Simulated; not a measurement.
Run report: ZrScFe₄, single-point calculation

ZrScFe₄ (F-43m, 6 atoms in the cell), computed with DFT PBEsol, scalar-relativistic, plane waves, PAW, spin-polarised.

The structure derives from a Materials Project entry. Figures and captions count atoms from 1; the log counts them from 0 in places.

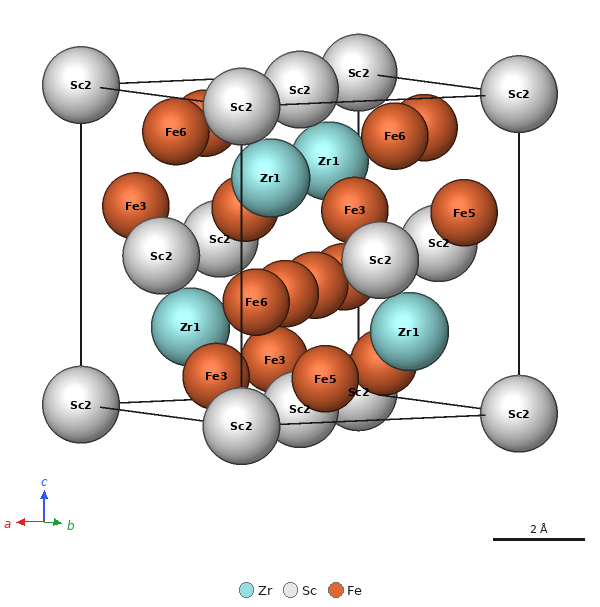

**Figure 1.** The input geometry (spheres-only view of the cell 4 times as large as that of the calculation, set on its symmetry axes, seen at an oblique angle; atoms are numbered from 1 in the order of the input).

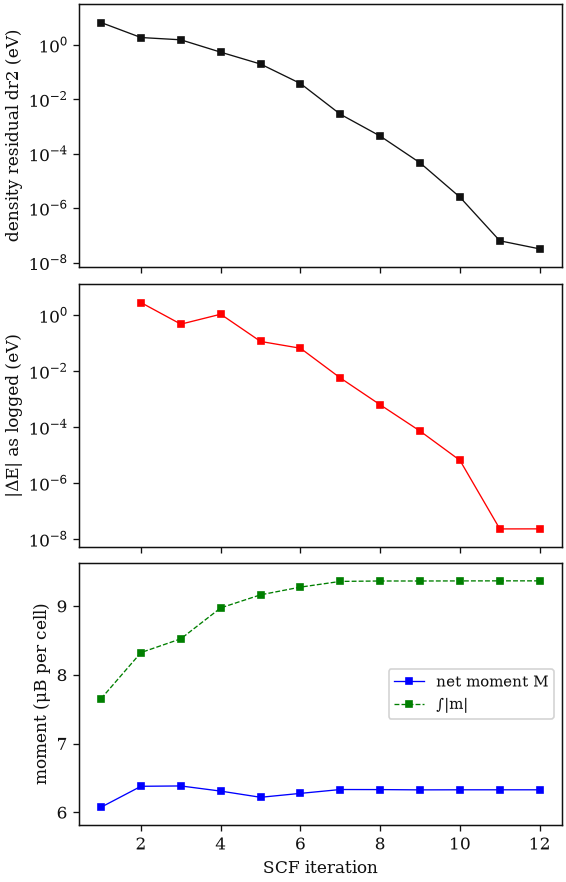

**Figure 2.** Convergence of the self-consistent field: density residual dr2, size of the energy change and magnetic moment against the SCF iteration. The residual falls at every step. The net moment goes from 6.1 to 6.3 μB per cell.

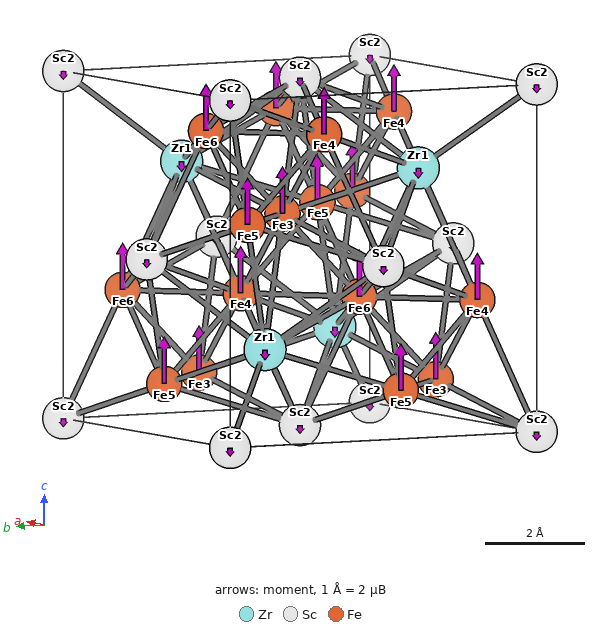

**Figure 3.** Magnetic moments of the sites as pink arrows (ball-and-stick view of the cell 4 times as large as that of the calculation, set on its symmetry axes, seen at an oblique angle; atoms are numbered from 1 in the order of the input); small moments hardly show. The run is collinear, so the axis drawn is arbitrary. Site moments: all 4 Fe atoms (1.95 μB); Zr1 (−0.46 μB); Sc2 (−0.38 μB). They are counted near the atoms and needn't add up to the moment of the cell.

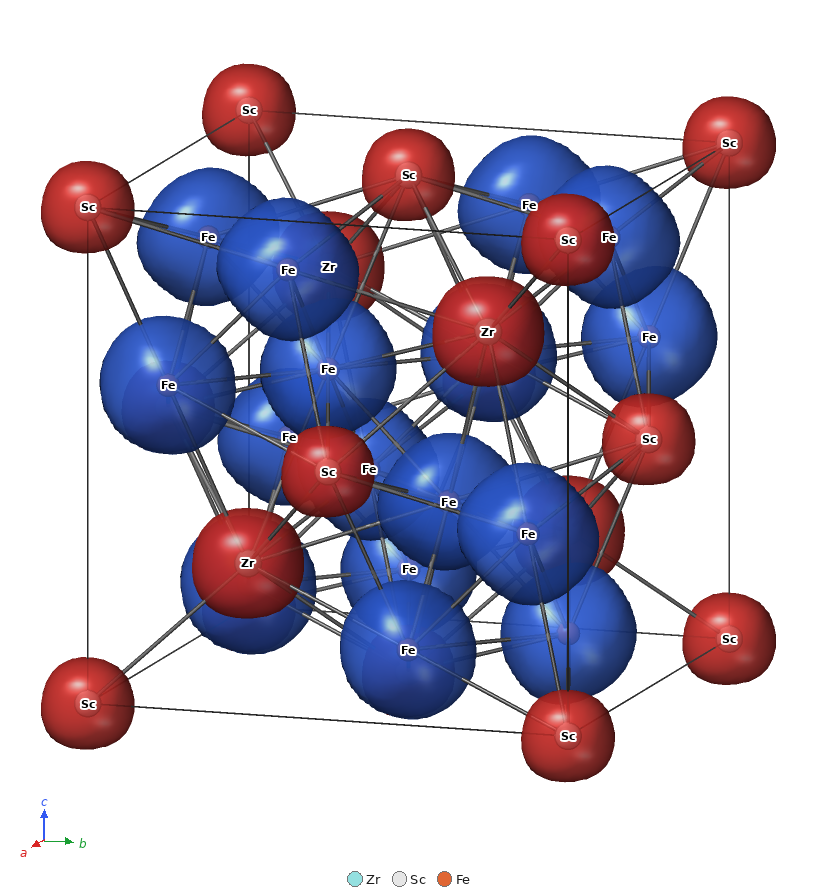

**Figure 4.** Isosurfaces of the spin density (up minus down) at +0.06 (blue) and −0.06 e/Å³ (red), seen slightly off an axis. Sticks mark near contacts. The outline is the cell set on symmetry axes of the magnetic structure. The cell of the calculation (6 atoms) carries 6.3 μB net. Core electrons are frozen (PAW), so the fields are smoothed inside the atomic spheres.

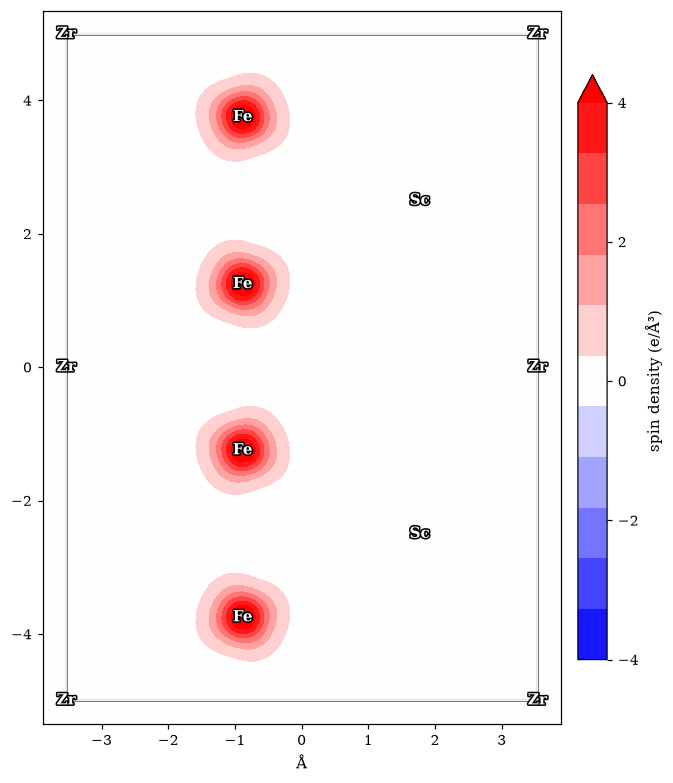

**Figure 5.** Spin density (up minus down) on the (011) plane of the conventional cell of the magnetic structure. The cell of the calculation (6 atoms) carries 6.3 μB net.

The input and output of the run follow.

The input
```yaml
crystal:
  lattice:
    - [0.0, 3.5324626101, 3.5324626101]
    - [3.5324626101, 0.0, 3.5324626101]
    - [3.5324626101, 3.5324626101, 0.0]
  atoms:
    - { symbol: Zr, position: [0.25, 0.25, 0.25], spin: -0.49 }
    - { symbol: Sc, position: [0.0, 0.0, 0.0], spin: -0.4 }
    - { symbol: Fe, position: [0.62527365, 0.12417904, 0.62527365], spin: 1.99 }
    - { symbol: Fe, position: [0.12417904, 0.62527365, 0.62527365], spin: 1.99 }
    - { symbol: Fe, position: [0.62527365, 0.62527365, 0.62527365], spin: 1.99 }
    - { symbol: Fe, position: [0.62527365, 0.62527365, 0.12417904], spin: 1.99 }
magnetization:
  spin_polarized: true
basis:
  ecutwfc: 420
  fft_grid_basis: typed
kpoints:
  mp_grid: { grid: [8, 8, 8] }
hamiltonian:
  xc: pbesol
  pseudopotentials: { kind: paw }
scf:
  occupations: { method: gaussian, width: 0.05 }
output:
  forces: true
  stress: true
  eigenvalues: true
  bader: true
  write_density: true
  volumetric_format: npy
  populations: true
```

Command:
```bash
dft run input.yaml --threads 2 --pin off --max-ram 4096MiB --backend cpu --events-out ev --progress --plain --runs-dir out
```

The program's output
```
Engine: dft, aarch64-unknown-linux-gnu
Pseudopotentials: kind: paw
Pseudopotential: Zr, paw, valence charge 12, recommended cutoff 420 eV (normal), Zr.paw
Pseudopotential: Sc, paw, valence charge 11, recommended cutoff 420 eV (normal), Sc.paw
Pseudopotential: Fe, paw, valence charge 16, recommended cutoff 420 eV (normal), Fe.paw
Functional definition: PBEsol
  exchange = pbesol_x
  correlation = pbesol_c
Crystal: 6 atoms, lattice volume = 88.158 Å³
Basis set: ecut = 420 eV, 1759 PW (Γ), exchange–correlation on 72×72×72 points (8 copies of the dense FFT grid, shifted against one another)
Bands: 58, of which v1, the nominal top of the filled ones, is band 44 counted from 1 (43 counted from 0)
Symmetry: 24 space group operations
Space group: F-43m (ITA 216), of the structure as read, at distance tolerance 4.5e-5 Å
Magnetic group: BNS 216.74 (UNI 1576), of the structure as read, at distance tolerance 4.5e-5 Å
k-points: 29 of 512 (time reversal used)
Non-local potential: Zr, projectors of the file, l = 0: 3, l = 1: 2, l = 2: 2, l = 3: 2
Non-local potential: Sc, projectors of the file, l = 0: 3, l = 1: 2, l = 2: 3, l = 3: 1
Non-local potential: Fe, projectors of the file, l = 0: 3, l = 1: 2, l = 2: 3, l = 3: 1
PAW form: soft (Blöchl's): semilocal exchange-correlation on the pseudo side does not see the compensation charge
PAW frozen core: Zr, regenerated for the run's functional, and the local potential with it (the file was generated under x = pbe(κ = 0.804, μ = 0.2195149727645171), c = pbe(β = 0.06672455060314922))
PAW frozen core: Sc, regenerated for the run's functional, and the local potential with it (the file was generated under x = pbe(κ = 0.804, μ = 0.2195149727645171), c = pbe(β = 0.06672455060314922))
PAW frozen core: Fe, regenerated for the run's functional, and the local potential with it (the file was generated under x = pbe(κ = 0.804, μ = 0.2195149727645171), c = pbe(β = 0.06672455060314922))
PAW one-centre angular grid: Zr, 590 points (default); XC on 64 Gauss nodes
PAW one-centre angular grid: Sc, 590 points (default); XC on 64 Gauss nodes
PAW one-centre angular grid: Fe, 590 points (default); XC on 64 Gauss nodes
Initial density: superposition of atomic densities (chi_scale 0.1, normalization cell)
Starting moments: Σ|m| = 8.85 μB on 6 of 6 sites
Initial wavefunctions: pseudopotential atomic-orbital guess
Functional: x = pbesol(κ = 0.804, μ = 0.12345679012345678), c = pbesol(β = 0.046)
SCF iter   1: F=—  HF=-24038.413045 eV  |F-HF|=—  |Δ(HF+E_count)|=         —  Δρ=5.74e-2 (↑5.74e-2 ↓5.18e-2)  dr2=6.68e0  dr2_m=1.93e-1  M=6.075 μB ∫|m|=7.654 μB  β_m=0.30  ethr=3.10e-3  ⟨swp⟩=4.7  Hψ=9845  notcnv=0  defer=2
Mixer restart at iter 1: flushing history
preconditioner: auto → Kerker (q_TF=auto, 2.722 Å⁻¹)  [metal: Δε(μ)=0.012 eV  Ē_g=10.460 eV  σ=0.050 eV  W_gap=0.13  n_scr=26 (ndim 8)  ℏωp=28.2 eV  f_vac=0.000  D(μ)=6.73/eV (n_scr^D=64)]
spin=Collinear: Kerker preconditioning applied to the charge; magnetization (m = ρ↑ − ρ↓) channel mixes plain (no charge-response kernel on spin).
SCF iter   2: F=—  HF=-24035.568121 eV  |F-HF|=—  |Δ(HF+E_count)|=    2.84e0  Δρ=2.74e-2 (↑1.45e-2 ↓2.74e-2)  dr2=1.88e0  dr2_m=1.57e-1  M=6.379 μB ∫|m|=8.324 μB  β_m=0.35  ethr=3.10e-3  ⟨swp⟩=2.0  Hψ=5425  notcnv=0  defer=319
SCF iter   3: F=—  HF=-24036.049371 eV  |F-HF|=—  |Δ(HF+E_count)|=   4.81e-1  Δρ=1.75e-2 (↑1.66e-2 ↓1.75e-2)  dr2=1.55e0  dr2_m=1.14e-1  M=6.384 μB ∫|m|=8.524 μB  β_m=0.67  ethr=2.16e-3  ⟨swp⟩=2.0  Hψ=3875  notcnv=0  defer=319
SCF iter   4: F=—  HF=-24037.141502 eV  |F-HF|=—  |Δ(HF+E_count)|=    1.09e0  Δρ=1.47e-2 (↑1.47e-2 ↓4.01e-3)  dr2=5.44e-1  dr2_m=3.16e-2  M=6.309 μB ∫|m|=8.974 μB  β_m=0.80  ethr=1.79e-3  ⟨swp⟩=2.9  Hψ=5348  notcnv=0  defer=319
SCF iter   5: F=—  HF=-24037.025361 eV  |F-HF|=—  |Δ(HF+E_count)|=   1.16e-1  Δρ=8.30e-3 (↑6.60e-3 ↓8.30e-3)  dr2=1.99e-1  dr2_m=1.40e-3  M=6.219 μB ∫|m|=9.164 μB  β_m=0.90  ethr=6.25e-4  ⟨swp⟩=2.3  Hψ=5243  notcnv=0  defer=331
SCF iter   6: F=—  HF=-24037.091675 eV  |F-HF|=—  |Δ(HF+E_count)|=   6.63e-2  Δρ=4.04e-3 (↑1.60e-3 ↓4.04e-3)  dr2=3.83e-2  dr2_m=1.29e-3  M=6.276 μB ∫|m|=9.276 μB  β_m=0.95  ethr=2.28e-4  ⟨swp⟩=2.0  Hψ=4850  notcnv=0  defer=331
SCF iter   7: F=—  HF=-24037.097423 eV  |F-HF|=—  |Δ(HF+E_count)|=   5.75e-3  Δρ=2.16e-3 (↑2.16e-3 ↓3.06e-4)  dr2=2.84e-3  dr2_m=1.00e-3  M=6.332 μB ∫|m|=9.359 μB  β_m=0.98  ethr=4.41e-5  ⟨swp⟩=2.0  Hψ=5011  notcnv=0  defer=331
SCF iter   8: F=—  HF=-24037.096791 eV  |F-HF|=—  |Δ(HF+E_count)|=   6.33e-4  Δρ=5.43e-4 (↑5.43e-4 ↓1.64e-4)  dr2=4.47e-4  dr2_m=3.70e-5  M=6.331 μB ∫|m|=9.365 μB  β_m=0.95  ethr=3.27e-6  ⟨swp⟩=2.0  Hψ=4822  notcnv=0  defer=331
SCF iter   9: F=—  HF=-24037.096718 eV  |F-HF|=—  |Δ(HF+E_count)|=   7.27e-5  Δρ=1.25e-4 (↑1.25e-4 ↓1.19e-4)  dr2=4.64e-5  dr2_m=1.28e-6  M=6.327 μB ∫|m|=9.365 μB  β_m=0.97  ethr=5.13e-7  ⟨swp⟩=2.0  Hψ=4411  notcnv=0  defer=331
SCF iter  10: F=—  HF=-24037.096725 eV  |F-HF|=—  |Δ(HF+E_count)|=   6.55e-6  Δρ=2.74e-5 (↑2.46e-5 ↓2.74e-5)  dr2=2.54e-6  dr2_m=8.18e-8  M=6.328 μB ∫|m|=9.366 μB  β_m=0.99  ethr=5.33e-8  ⟨swp⟩=2.0  Hψ=4297  notcnv=0  defer=331
SCF iter  11: F=—  HF=-24037.096725 eV  |F-HF|=—  |Δ(HF+E_count)|=   2.32e-8  Δρ=7.13e-6 (↑7.13e-6 ↓3.00e-6)  dr2=6.31e-8  dr2_m=5.92e-9  M=6.328 μB ∫|m|=9.367 μB  β_m=0.99  ethr=2.92e-9  ⟨swp⟩=2.0  Hψ=4393  notcnv=0  defer=331
SCF iter  12: F=-24037.096725 eV  HF=-24037.096725 eV  |F-HF|=2.90e-8  |Δ(HF+E_count)|=   2.33e-8  Δρ=2.60e-6 (↑1.23e-6 ↓2.60e-6)  dr2=3.18e-8  dr2_m=4.59e-10  M=6.328 μB ∫|m|=9.367 μB  ethr=7.26e-11  ⟨swp⟩=8.0  Hψ=12584  notcnv=0
SCF 1 converged in 12 iterations: F = -24037.096725 eV  dr2 = 3.18e-8
  greatest PAW one-centre occupation: 1.001 electrons in one spin orbital (limit 2), on the Fe atom at site 4 (counted from 0), in its partial waves of l = 1
SCF converged after 12 iterations
Magnetization: 6.3283 μB (46.6642 up, 40.3358 down)
Absolute magnetization: 9.3665 μB (∫|ρ↑−ρ↓|, with the PAW one-centre terms)
Spin contamination: 0.7204 ħ² per cell (⟨S²⟩ above its minimum at these occupations)
Per-site moments (μB) at R_I (Å): [(-0.4602596879351453, 1.2084385681605543), (-0.37513552651910326, 1.2079576575932522), (1.9478881094685492, 1.0280984877460237), (1.947888109468548, 1.0280984877460237), (1.9478881094685485, 1.0280984877460237), (1.9478881094685498, 1.0280984877460237)]
Free energy (F): -24037.096725 eV
Harris-Foulkes:  -24037.096725 eV  (|F-HF|=2.90e-8)
Internal energy: -24037.090909 eV  (E = F + TS)
E sigma→0 (E₀):  -24037.093817 eV
Entropy (-TS):   -0.005816 eV (-0.969 meV/atom)
Fermi energy:    15.674968 eV
--- Per-component energies (eV) ---
  E_band       = -1190.618171
  E_kinetic    = 1998.391417
  E_local      = -11299.536761  (includes V_loc(G=0)·N_el)
  E_nonlocal   = 1038.083847
  E_hartree    = 4691.476286
  E_xc         = -733.321937
  E_vxc        = -925.977085  (∫ρ·V_xc dr)
  E_paw        = -9169.245281  (= ΣΔE_a)
  E_vpaw       = -1384.528094  (= ΣTr[D̂ρ^β])
  E_aug_tail   = 0.003331  (compensation charges beyond the density's cutoff)
  E_ewald      = -10563.953362
  E_core_change = 1.011552  (= ΣΔE_core)
  E_smearing   = -0.005816  (= −TS)
  E_closure    = -0.000000  (closes the sum)
  Σ components = -24037.096725   (vs F -24037.096725, Δ=0.00e0)
--- Forces (eV/Å), atoms counted from 1 ---
  atom   1  Zr     0.00000000     0.00000000    -0.00000000
  atom   2  Sc    -0.00000000     0.00000000     0.00000000
  atom   3  Fe     0.00584461    -0.00584461     0.00584461
  atom   4  Fe    -0.00584461     0.00584461     0.00584461
  atom   5  Fe    -0.00584461    -0.00584461    -0.00584461
  atom   6  Fe     0.00584461     0.00584461    -0.00584461
  max |Σ_I F_I| component: 9.54e-18 eV/Å
--- Stress (GPa, compression-positive) ---
      -10.220710       0.000000       0.000000
        0.000000     -10.220710      -0.000000
        0.000000      -0.000000     -10.220710
  P = ⅓ Tr σ = -10.2207 GPa (-102.207 kbar)
--- Band table (eV; the first three rows and the last of 58) ---
  k-point 0 ↑: bands = ["-71.9303", "-71.8744", "-71.8744", "-71.8744", "-38.3271", "-38.1559", "-38.1559", "-38.1559", "-38.1048", "-38.1048", "-37.9741", "-37.9741", "-37.9741", "-37.9296", "-37.9296", "-37.9296", "-32.8650", "-32.5694", "-11.6257", "-11.6257", "-11.6257", "-10.6311", "-10.6311", "-10.6311", "8.4639", "11.2358", "11.8847", "11.8847", "11.8847", "12.6651", "12.6651", "12.6651", "12.8493", "12.8493", "14.5264", "14.5264", "14.5264", "14.5378", "14.5378", "14.5531", "14.5531", "14.5531", "15.0347", "15.0347", "15.5717", "15.5717", "15.5717", "15.9438", "15.9438", "15.9438", "16.8424", "17.4286", "17.4286", "17.4286", "19.9549", "19.9549", "22.7426", "22.7426"]
  k-point 1 ↑: bands = ["-71.9287", "-71.8760", "-71.8744", "-71.8744", "-38.3179", "-38.1533", "-38.1518", "-38.1518", "-38.1026", "-38.1026", "-37.9787", "-37.9787", "-37.9741", "-37.9419", "-37.9313", "-37.9313", "-32.8636", "-32.5707", "-11.6269", "-11.6269", "-11.6256", "-10.6329", "-10.6297", "-10.6297", "8.6294", "11.3011", "11.9104", "11.9224", "11.9224", "12.5931", "12.6918", "12.6918", "12.8839", "12.8839", "14.3230", "14.3230", "14.3714", "14.4323", "14.4323", "14.5464", "14.5672", "14.5672", "15.0696", "15.0696", "15.3621", "15.5711", "15.5711", "15.9438", "16.2306", "16.2306", "16.2321", "17.3745", "17.3745", "18.0591", "19.8982", "19.8982", "21.9468", "22.5835"]
  k-point 2 ↑: bands = ["-71.9245", "-71.8803", "-71.8744", "-71.8744", "-38.2945", "-38.1436", "-38.1426", "-38.1426", "-38.0941", "-38.0941", "-37.9935", "-37.9935", "-37.9763", "-37.9741", "-37.9346", "-37.9346", "-32.8601", "-32.5738", "-11.6300", "-11.6300", "-11.6262", "-10.6365", "-10.6261", "-10.6261", "9.1009", "11.4362", "11.9886", "12.0232", "12.0232", "12.4154", "12.7668", "12.7668", "12.9962", "12.9962", "13.9615", "14.0409", "14.0409", "14.1066", "14.1066", "14.5303", "14.5527", "14.5741", "14.5741", "14.9166", "14.9166", "15.9437", "15.9976", "15.9976", "16.0235", "16.5703", "16.5703", "17.2627", "17.2627", "18.6120", "19.7858", "19.7858", "20.7661", "21.9839"]
  k-point 28 ↓: bands = ["-69.6540", "-69.6524", "-69.6233", "-69.6233", "-35.9979", "-35.9928", "-35.9151", "-35.9145", "-35.8623", "-35.8578", "-35.8572", "-35.8540", "-35.7968", "-35.7967", "-35.7560", "-35.7559", "-33.1288", "-32.8552", "-11.9456", "-11.9437", "-11.8987", "-10.9825", "-10.9367", "-10.9327", "11.4306", "11.5314", "12.4720", "12.4798", "13.5668", "13.6745", "13.9857", "14.1978", "14.3423", "14.3787", "14.3939", "14.6334", "14.9358", "14.9821", "15.0724", "15.2526", "15.2907", "15.4446", "16.1407", "16.1661", "16.9470", "16.9603", "17.1989", "17.2785", "17.6192", "17.6615", "17.9575", "18.0154", "18.9087", "19.0053", "19.2446", "19.3597", "19.4262", "19.4575"]
--- Löwdin populations: 6 sites ---
  site symbol       q [e]    m [muB]
     0     Zr     12.0303    -0.8028
     1     Sc     10.7295    -0.5576
     2     Fe     15.8054     1.9923
     3     Fe     15.8054     1.9923
     4     Fe     15.8054     1.9923
     5     Fe     15.8054     1.9923
  spilling = 0.011708 (of n_electrons = 87.000000)
--- Bader charges: 6 sites ---
  site symbol  charge [e]  shift [e]    m [muB]
     0     Zr      1.1822     0.0000    -0.6323
     1     Sc      1.3580     0.0001    -0.4122
     2     Fe     -0.6350     0.0000     1.8432
     3     Fe     -0.6350     0.0000     1.8432
     4     Fe     -0.6351     0.0000     1.8432
     5     Fe     -0.6350     0.0000     1.8432
  estimated error of the sums over rays = 5.1e-4 e
```

Results in brief

| quantity | value |
| --- | --- |
| outcome | converged |
| space group (tolerance 0.01 Å) | F-43m (216) |
| electrons treated | 87 |
| free energy | −24037.0967 eV |
| Fermi energy | 15.675 eV |
| gap on the k-point mesh | none (metallic) |
| net moment of the cell | 6.33 μB |
| integrated absolute moment | 9.37 μB |
| pressure | −10.22 GPa |
| largest force (length of the vector) | 0.010 eV/Å |
| hardware | 2 threads of Arm Neoverse N1, 98 GiB of memory available, shared host |
| wall time | 72 s (CPU time 2.3 min) |
| peak memory | 0.55 GiB |

Notes

The cell is under a tension of 10.2 GPa at this level, so it is not at its equilibrium volume.
